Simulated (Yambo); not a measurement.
System: zincblende BAs, space group F-43m, 2 atoms in the primitive cell; cubic a = 4.777 Å. Starting point: PBE, PseudoDojo 0.4.1 SR PBE standard, no spin polarisation, no spin-orbit coupling, 4×4×4 k mesh, 1143 eV cutoff, fixed occupations (Yambo 5.3.0). Many-body step: HF with cutoff of exchange and Vxc 84 Ry.

In PBE the smallest gap over these k points is 1.45 eV, with direct gaps of 3.29 eV at Γ and 5.53 eV at X.

Q: What does HF give?

A: Over the k points that were corrected, the smallest gap goes from 1.45 eV in PBE (Γ to X) to 7.76 eV in HF (Γ to X), a change of +6.31 eV (+434 %). Counted from the valence top, the lowest empty level moves by +6.08 eV at Γ and +6.31 eV at X: a spread of 0.23 eV on a mean of 6.19 eV, so one scissor shift describes them well. The top filled level also moves against the valence top, by −1.78 eV at X.

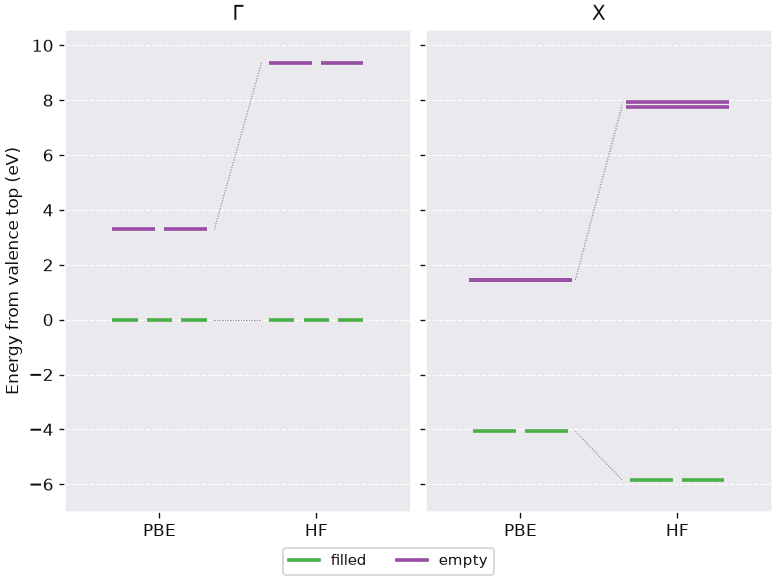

Levels at Γ and X in PBE and in HF, each set counted from its own valence top. Only the states that were corrected are drawn, so degenerate partners can be missing.

```csv
k point,PBE direct gap (eV),HF direct gap (eV)
Γ,3.29,9.37
X,5.53,13.62
```

Hartree-Fock has no screening and overstates gaps by far. The k mesh is coarse (spacing up to 0.57 Å⁻¹), so the values aren't converged. The potentials hold a filled d shell without the s and p states of that shell, which can shift GW and Hartree-Fock gaps by tenths of an eV. This k mesh misses the band edges, so its gaps are larger than the crystal's. Spin-orbit coupling is left out, which matters for As.

Timing: the Yambo run behind this (2 atoms in its input) took 1.2 s of wall time on one thread of Arm Neoverse V2. The host was shared with other jobs. The ground-state run before it isn't counted.
